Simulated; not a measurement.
# Where V_Li puts its levels in the gap of LiF (Fm-3m)

Aim: at which Fermi levels does V_Li in LiF (Fm-3m) change its charge? The model is a cell of 54 host atoms with 1 Li taken out.

Method: place-levels on PBEsol runs: charge-transition levels and formation energies with image-charge correction and potential alignment at the atomic sites; PAW set soft_1.

## 1. The starting structure

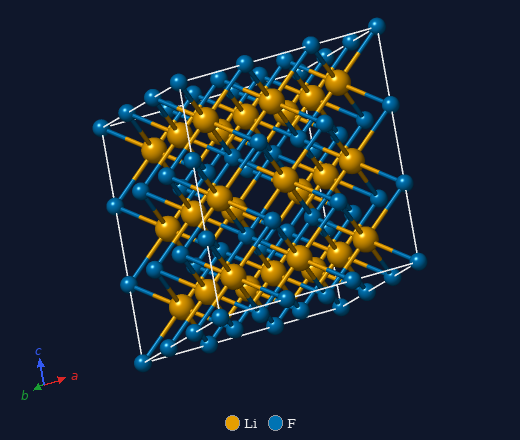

The cell as given, slightly off an axis (lithium orange, fluorine blue). Bonds to atoms that aren't drawn are left out. Some periodic images of atoms are drawn too.

The cell holds 53 atoms: 26 Li and 27 F. Cell: a = 8.372 Å, b = 8.372 Å, c = 8.372 Å, α = 60.0°, β = 60.0°, γ = 60.0°. It derives from LiF (space group Fm-3m). Nearest the centre at fractional (0.667, 0.667, 0.333): F28 at 1.97 Å, F32 at 1.97 Å, F44 at 1.97 Å, F34 at 1.97 Å, F46 at 1.97 Å, F50 at 1.97 Å, Li13 at 2.79 Å, Li47 at 2.79 Å.

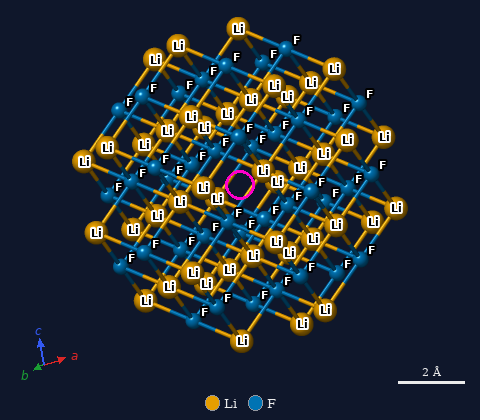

The atoms within 5 Å of the centre. A ring marks the centre wherever it is empty.

Coordinates:

```xyz
53
Lattice="0.0000 5.9197 5.9197 5.9197 0.0000 5.9197 5.9197 5.9197 0.0000" Properties=species:S:1:pos:R:3 pbc="T T T"
Li    0.0000    0.0000    0.0000
F     1.9732    1.9732    1.9732
Li    1.9732    1.9732    0.0000
F     3.9465    3.9465    1.9732
Li    3.9465    3.9465    0.0000
F     5.9197    5.9197    1.9732
Li    1.9732    0.0000    1.9732
F     3.9465    1.9732    3.9465
Li    3.9465    1.9732    1.9732
F     5.9197    3.9465    3.9465
Li    5.9197    3.9465    1.9732
F     7.8930    5.9197    3.9465
Li    3.9465    0.0000    3.9465
F     5.9197    1.9732    5.9197
Li    5.9197    1.9732    3.9465
F     7.8930    3.9465    5.9197
Li    7.8930    3.9465    3.9465
F     9.8662    5.9197    5.9197
Li    0.0000    1.9732    1.9732
F     1.9732    3.9465    3.9465
Li    1.9732    3.9465    1.9732
F     3.9465    5.9197    3.9465
Li    3.9465    5.9197    1.9732
F     5.9197    7.8930    3.9465
Li    1.9732    1.9732    3.9465
F     3.9465    3.9465    5.9197
Li    3.9465    3.9465    3.9465
F     5.9197    5.9197    5.9197
Li    5.9197    5.9197    3.9465
F     7.8930    7.8930    5.9197
Li    3.9465    1.9732    5.9197
F     5.9197    3.9465    7.8930
Li    5.9197    3.9465    5.9197
F     7.8930    5.9197    7.8930
Li    7.8930    5.9197    5.9197
F     9.8662    7.8930    7.8930
Li    0.0000    3.9465    3.9465
F     1.9732    5.9197    5.9197
Li    1.9732    5.9197    3.9465
F     3.9465    7.8930    5.9197
Li    3.9465    7.8930    3.9465
F     5.9197    9.8662    5.9197
Li    1.9732    3.9465    5.9197
F     3.9465    5.9197    7.8930
Li    3.9465    5.9197    5.9197
F     5.9197    7.8930    7.8930
Li    5.9197    7.8930    5.9197
F     7.8930    9.8662    7.8930
Li    3.9465    3.9465    7.8930
F     5.9197    5.9197    9.8662
F     7.8930    7.8930    9.8662
Li    7.8930    7.8930    7.8930
F     9.8662    9.8662    9.8662
```

The host's dielectric constants go in as inputs: 2.09 for the electrons alone, 9.46 with the ions, from a response run on this crystal (DFPT, PBEsol) at that run's own cell.

The relaxed host is scaled by −1.5 % along all axes; the dielectric constants are those of the unstrained host.

The cell's shortest repeat is 8.4 Å.

## 2. Charge states

Levels follow from differences of total energies between charge states, each relaxed by itself.

Each atom starts 0.05 Å or so off its site in a random direction: a symmetric start keeps its symmetry, and would miss off-centre moves and Jahn–Teller distortions. Forces are taken at one point at (¼, ¼, ¼). The cell holds 1 electron more than the neutral one, with a uniform background that keeps it neutral on the whole.

The sampling was tested on the host first: at the k-points planned (1x1x1 shifted 0.25 0.25 0.25) its energy lies 0.006 eV an atom from the dense-mesh value, under the bound of 0.02 eV set for this test; that bounds the host's error, not the defect's.

One of the inputs; charge, spin and start change from state to state.

The input, qm1.relax/input.yaml:

```yaml
crystal:
  lattice:
    - [0.0, 1.97324444, 1.97324444]
    - [1.97324444, 0.0, 1.97324444]
    - [1.97324444, 1.97324444, 0.0]
  atoms:
    - { symbol: Li, position: [0.0, 0.0, 0.0] }
    - { symbol: F, position: [0.5, 0.5, 0.5] }
  supercell: [3, 3, 3]
  defects: [{ vacancy: 50 }]
total_charge: -1
basis:
  ecutwfc: 420
  xc_grid: 2
hamiltonian:
  xc: pbesol
  pseudopotentials: { kind: paw, paw: { folder: soft_1 }, xc_functional: pbe }
kpoints:
  mp_grid: { grid: [1, 1, 1], shift: [0.25, 0.25, 0.25] }
scf:
  occupations: { method: fixed }
  max_iter: 60
output:
  forces: true
  charged_corrections: { epsilon: 2.09, static_epsilon: 9.46 }
relax:
  f_tol: 0.02
  max_steps: 80
  random_displacement: { amplitude: 0.05, seed: 9627 }
checkpoint:
  write: "../qm1.relax.run"
  compress: false
  write_wavefunctions: true
  write_every: 100000
```

Started as:

```
$ dft run input.yaml --threads 4 --pin off --max-ram 7536MiB --backend cpu --events-out ev --progress --plain --runs-dir out
```

Defect states can disperse in a cell of this size, so the energy is taken again at a 2×2×2 shifted mesh, on the relaxed structure.

The run of this state that the levels use, under PBEsol:

The input, qm1.point/input.yaml:

```yaml
crystal:
  checkpoint: "../qm1.relax.run"
  host: checkpoint
total_charge: -1
basis:
  ecutwfc: 420
  xc_grid: 2
hamiltonian:
  xc: pbesol
  pseudopotentials: { kind: paw, paw: { folder: soft_1 }, xc_functional: pbe }
kpoints:
  mp_grid: { grid: [2, 2, 2], shift: [0.5, 0.5, 0.5] }
scf:
  occupations: { method: fermi_dirac, width: 0.01 }
  max_iter: 60
output:
  forces: true
  eigenvalues: true
  charged_corrections:
    epsilon: 2.09
    static_epsilon: 9.46
    defect_position: [0.666667, 0.666667, 0.333333]
  eigenstates: { localisation: true }
  populations: true
  band_densities: [{ bands: [v1, v1] }, { bands: [c1, c1] }]
  write_density: true
  write_potential: true
  volumetric_format: npy
  elf: true
checkpoint:
  read: "../qm1.relax.run"
  write: "../qm1.point.run"
  compress: false
  write_wavefunctions: false
  write_every: 100000
```

Relaxations under PBEsol at one point at (¼, ¼, ¼); times on 4 threads of AMD EPYC 9R14 (Zen 4), shared host:

| charge | moment (μB) | occupations | outcome | steps | largest displacement against the far atoms (Å) | time |
| --- | --- | --- | --- | --- | --- | --- |
| −1 | 0 | fixed | converged | 5 | 0.09 | 9.7 s |
| 0 | 1 | fixed | converged | 5 | 0.09 | 56 s |
| +1 | 0 | fixed | not converged | - | - | 8.1 s |
| +1 | 0 | fermi-dirac | converged | 4 | 0.09 | 13 s |
| +1 | 2 | fixed | converged | 4 | 0.09 | 32 s |

Single points under PBEsol at a 2×2×2 shifted mesh; times on 4 threads of AMD EPYC 9R14 (Zen 4), shared host:

| charge | moment (μB) | occupations | outcome | time |
| --- | --- | --- | --- | --- |
| −1 | 0 | fermi-dirac | converged | 9.9 s |
| 0 | 1 | fermi-dirac | converged | 32 s |
| +1 | 0 | fermi-dirac | converged | 12 s |
| +1 | 2 | fermi-dirac | converged | 36 s |

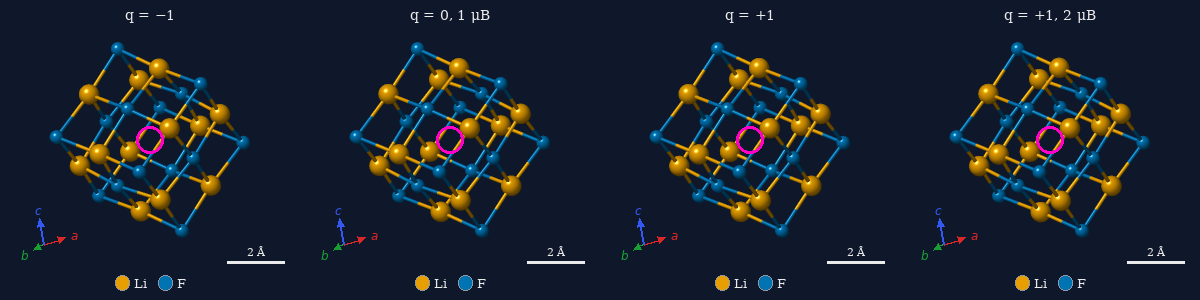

The structures near the centre after relaxation with PBEsol, by charge. A ring marks the centre wherever it is empty.

Distances (Å) from the ideal centre to the nearest atoms after relaxation with PBEsol:

| charge | moment (μB) | 1. | 2. | 3. | 4. | 5. | 6. |
| --- | --- | --- | --- | --- | --- | --- | --- |
| −1 | 0 | F 2.06 | F 2.06 | F 2.06 | F 2.07 | F 2.07 | F 2.07 |
| 0 | 1 | F 2.06 | F 2.06 | F 2.06 | F 2.06 | F 2.06 | F 2.07 |
| +1 | 0 | F 2.06 | F 2.06 | F 2.06 | F 2.06 | F 2.06 | F 2.06 |
| +1 | 2 | F 2.05 | F 2.05 | F 2.06 | F 2.06 | F 2.06 | F 2.06 |

## 3. place-levels, PBEsol

A charged cell interacts with its images and the background, and its potential has another zero than the host's. place-levels removes the first by a point-charge model, screened by the static dielectric constant since the ions have relaxed around the charge, and the second by comparing potentials at atoms far from the defect.

The host is a run of the defect-free crystal in the same cutoffs, grids and k-points, so that basis and sampling errors cancel in part in the differences. The host is run in a cell of 2 atoms on a matching mesh. Its band edges are searched through the zone by a band path, so the gap is smaller than, or equal to, that on the mesh. Chemical potentials are energies per atom of Li (bcc), run with the same functional and cutoff.

The input, levels.point.yaml:

```yaml
host:
  run: host.point.run
states: [qm1.point.run, q0_M1.point.run, qp1.point.run, qp1_M2.point.run]
geometry_from:
  qm1.point.run: qm1.relax.run
  q0_M1.point.run: q0_M1.relax.run
  qp1.point.run: qp1.relax_smeared.run
  qp1_M2.point.run: qp1_M2.relax.run
chemical_potentials:
  Li:
    energy: -202.997011
    dataset: <sha256 of the dataset>
epsilon: 2.09
static_epsilon: 9.46
vertical:
  - { from: qm1.point.run, to: qm1.point_neutral.run }
  - { from: qp1.point.run, to: qp1.point_neutral.run }
  - { from: qp1_M2.point.run, to: qp1_M2.point_neutral.run }
```

Started as:

```
$ dft place-levels levels.point.yaml -- --threads 4 --pin off --max-ram 7536MiB
```

Numbers of over 12 decimals in the logs are rounded to 6 here.

Log:

```text
[... repeated set-up lines and file paths are left out, and long positions are rounded to six places ...]
(+1/0) 0.000 eV above the valence edge (-0.115 eV without the band-filling correction), 9.476 eV under the conduction edge
(0/-1) 0.365 eV above the valence edge, 9.111 eV under the conduction edge
formation energy of charge +1: +6.796 eV with the Fermi level at the valence edge
formation energy of charge 0: +6.796 eV with the Fermi level at the valence edge
formation energy of charge -1: +7.161 eV with the Fermi level at the valence edge
vertical -1 to 0: no energy, since no alignment is typed
  the change from vertical[0].from (qm1.point.run) to vertical[0].to (qm1.point_neutral.run): by its potential at epsilon 2.09 it stands at 0.667 0.666 0.334, with an rms radius of about 4.1 Å (2.4 2.4 2.4 Å across the planes of the cell's vectors); [...]
vertical +1 to 0: no energy, since no alignment is typed
  the change from vertical[1].from (qp1.point.run) to vertical[1].to (qp1.point_neutral.run): by its potential at epsilon 2.09 it stands at 0.664 0.667 0.332, with an rms radius of about 5.2 Å (3.0 3.0 3.0 Å across the planes of the cell's vectors); [...]
vertical +1 to 0: no energy, since no alignment is typed
  the change from vertical[2].from (qp1_M2.point.run) to vertical[2].to (qp1_M2.point_neutral.run): by its potential at epsilon 2.09 it stands at 0.667 0.666 0.335, with an rms radius of about 4.4 Å (2.6 2.6 2.6 Å across the planes of the cell's vectors); [...]
  edges by pbesol, gap 9.476 eV; the host is sampled to repeats of 16.74 Å
  the defect's cells are sampled to repeats of 16.74 Å, like sampling
[...]
of states[1] (q0_M1.point.run): its alignment with the host at atomic sites is doubtful: the cell is too small to show whether the defect's potential has decayed: take a larger one
  of states[0] (qm1.point.run): it parts from the run at its places by a charge that spreads by about 2.4 Å along one vector (1.2 Å or more is wide), by its potential at epsilon 2.09, taken for that of held ions (one typed too small widens it), where the cell [...]
  of states[2] (qp1.point.run): it parts from the run at its places by a charge that spreads by about 3 Å along one vector (1.2 Å or more is wide), by its potential at epsilon 2.09, taken for that of held ions (one typed too small widens it), where the cell [...]
  of vertical[0].from (qm1.point.run): it parts from the run at its places by a charge that spreads by about 2.4 Å along one vector (1.2 Å or more is wide), by its potential at epsilon 2.09, taken for that of held ions (one typed too small widens it), where [...]
  vertical[0].to (qm1.point_neutral.run): levels filled in part (TS 0.006 eV): its energy is of no whole electron's
  vertical[1].from (qp1.point.run): levels filled in part (TS 0.016 eV): its energy is of no whole electron's
  of vertical[1].from (qp1.point.run): it parts from the run at its places by a charge that spreads by about 3 Å along one vector (1.2 Å or more is wide), by its potential at epsilon 2.09, taken for that of held ions (one typed too small widens it), where the [...]
  vertical[1].to (qp1.point_neutral.run): levels filled in part (TS 0.007 eV): its energy is of no whole electron's
  vertical[2].from (qp1_M2.point.run): levels filled in part (TS 0.009 eV): its energy is of no whole electron's
  of vertical[2].from (qp1_M2.point.run): it parts from the run at its places by a charge that spreads by about 2.6 Å along one vector (1.2 Å or more is wide), by its potential at epsilon 2.09, taken for that of held ions (one typed too small widens it), [...]
  vertical[2].to (qp1_M2.point_neutral.run): levels filled in part (TS 0.007 eV): its energy is of no whole electron's
```

Wall time 0.42 s (4 threads of AMD EPYC 9R14 (Zen 4), shared host).

Levels between the charges placed, in eV above the valence top:

|  | gap (eV) | (+1/0) | (0/−1) |
| --- | --- | --- | --- |
| PBEsol | 9.48 | 0.00 | 0.36 |

Corrections by state:

| charge | moment (μB) | image terms and alignment (eV) | band filling (eV) | ε used | over the lowest of its charge, as the program ranks them, band filling apart (eV) |
| --- | --- | --- | --- | --- | --- |
| +1 | 2.0 | -0.128 | -0.115 | 9.46 | 0.000 |
| 0 | 1.0 | 0.000 | - | - | 0.000 |
| −1 | 0.0 | 0.454 | - | 9.46 | 0.000 |
| +1 | 0.0 | -0.146 | - | 9.46 | 0.034 |

The charged structures listed were also run neutral, and place-levels reads from each pair, by the potential or the spins, how wide the charge is by which they differ; that can be the carrier of either run.

| charge | rms radius (Å) | spread where it is widest against the cell (Å) | wide from (Å) | reading |
| --- | --- | --- | --- | --- |
| +1 | 4.4 | 2.56 | 1.18 | wide |
| −1 | 4.1 | 2.38 | 1.18 | wide |

The neutral runs of these pairs need not share the spin of the lowest neutral state, and very wide values only mean spread over the cell.

From the program's caveats on the states, each cut to its opening words:

- charge +1 (2 μB): it parts from the run at its places by a charge that spreads by about 2.6 Å along one vector (1.2 Å or more is wide), by its potential at epsilon 2.09, taken [...]
- charge +1 (2 μB): a band-filling correction moves a carrier to the host's band edge, which changes its energy by -0.115 eV
- charge +1 (2 μB), 0 (1 μB), −1, +1: its alignment with the host at atomic sites is doubtful: the cell is too small to show whether the defect's potential has decayed: take a larger one
- charge −1: it parts from the run at its places by a charge that spreads by about 2.4 Å along one vector (1.2 Å or more is wide), by its potential at epsilon 2.09, taken [...]
- charge +1: it parts from the run at its places by a charge that spreads by about 3 Å along one vector (1.2 Å or more is wide), by its potential at epsilon 2.09, taken for [...]

The host's formation energy from the elements is -2.953 eV per atom at this strain; it sets how far the chemical potentials can move.

Limit set by the element alone; other compounds of these elements are not counted. Chemical potentials from the elements' reference states: F 0.00 eV, Li -5.91 eV. Formation energies (F-rich), with the Fermi level at the valence top and at the conduction bottom (gap 9.48 eV):

| charge | at valence top (eV) | at conduction bottom (eV) | correction included (eV) |
| --- | --- | --- | --- |
| +1 | 0.89 | 10.37 | -0.24 |
| 0 | 0.89 | 0.89 | 0.00 |
| −1 | 1.25 | -8.22 | 0.45 |

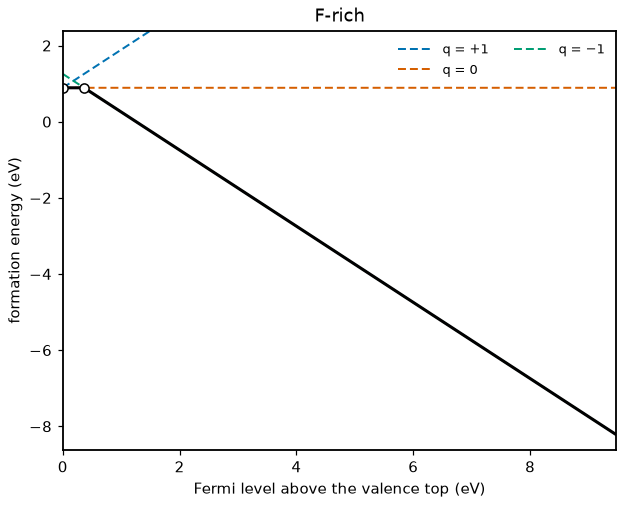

Formation energy against Fermi level; the thick line follows the lowest charge state and circles mark the transition levels.

Limit set by the element alone; other compounds of these elements are not counted. Chemical potentials from the elements' reference states: Li 0.00 eV, F -5.91 eV. Formation energy by charge state (Li-rich; gap 9.48 eV):

| charge | at valence top (eV) | at conduction bottom (eV) | correction included (eV) |
| --- | --- | --- | --- |
| +1 | 6.80 | 16.27 | -0.24 |
| 0 | 6.80 | 6.80 | 0.00 |
| −1 | 7.16 | -2.32 | 0.45 |

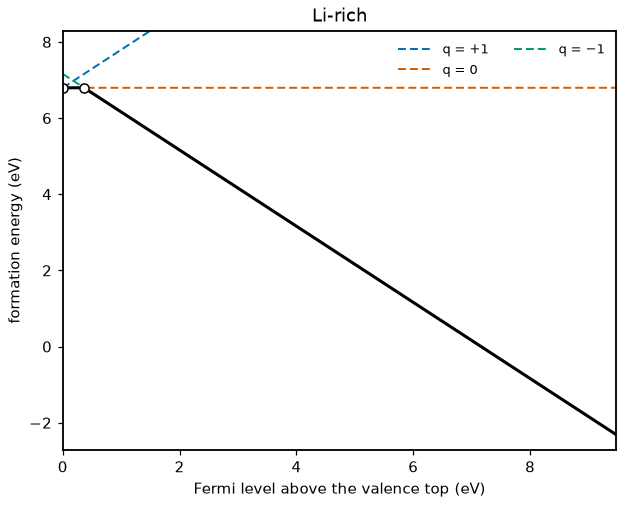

Formation energy against Fermi level; the thick line follows the lowest charge state and circles mark the transition levels.

The charge transition levels (eV, zero at the valence-band top of the host):

|  | conduction bottom | valence top |
| --- | --- | --- |
| V_Li | 9.48 | 0.00 |

|  | level | energy (eV) |
| --- | --- | --- |
| V_Li | (+1/0) | 0.00 |
| V_Li | (0/−1) | 0.36 |

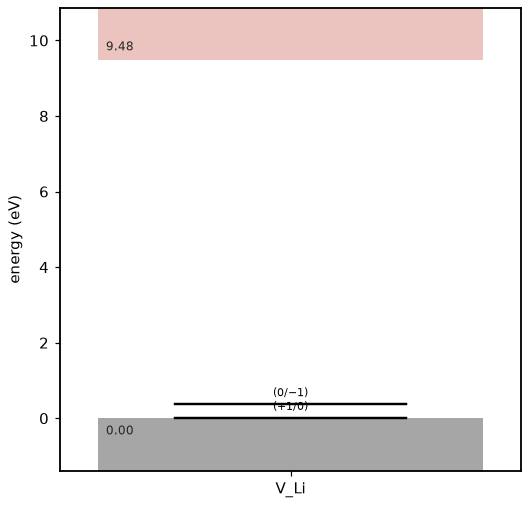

Charge transition levels. Shaded: valence and conduction bands.

## 4. What came out

| Property | Result |
| --- | --- |
| gap of the host | 9.48 eV (PBEsol) |
| level (plus 1/0) | 0.00 eV above the valence top (-0.11 eV above the valence top without the band-filling term) |
| level (0/minus 1) | 0.36 eV above the valence top |
| lowest of the charges placed, just above the valence top (0.02 eV) | 0 |
| lowest of the charges placed, just below the conduction bottom (0.02 eV) | −1 |
| lowest formation energy at mid-gap of the charges run, F-rich | -3.48 eV |
| lowest formation energy at mid-gap of the charges run, Li-rich | 2.42 eV |

Of the charges placed (−1, 0 and +1), the lowest changes at 0.36 eV (0/−1) above the valence top, in a gap of 9.48 eV. (0/−1) lies nearer to a band edge than the share of the finite-size correction in it (0.45 eV), and that correction holds for a localised charge alone. Charges below −1 were not placed, so these runs say nothing of levels that involve them. States placed: +1 at 2 μB and 0 μB; 0 at 1 μB; −1 at 0 μB. Other spin states or structures, where not listed, weren't placed. The program finds carriers beyond a band edge of the host and adds a band-filling term at charge +1 (-0.11 eV); steps to such a charge show no bound level, and a defect level inside a band would be read the same way. The program doubts the alignment of potentials for at least one state, a sign that the cell is small. Keep in mind: the images are only 8.4 Å apart; PBEsol makes the gap too small and tends to spread out bound carriers; where a gas molecule sets a chemical potential or the host's formation energy, its binding is uncorrected.

[Logs are printed without paths, hosts, clocks, repeated set-up lines and the standing remarks that a program may print on its own settings, such as how far it seeks lower states.]

[Hosts, paths, dates, database ids (printed as entryN), source tags and the programs' standing remarks are cut or masked in the printed files.]

[Where a table of states has a column of steps, it counts the stored structures, which are thinned; the runs took as many ionic steps or more.]

[A defect's name tells the site on which it was built; relaxed atoms can leave that site.]

[For some hosts the program warned that the k-mesh of the response run may be too coarse for force constants and the static dielectric constant; such warnings are not shown here.]
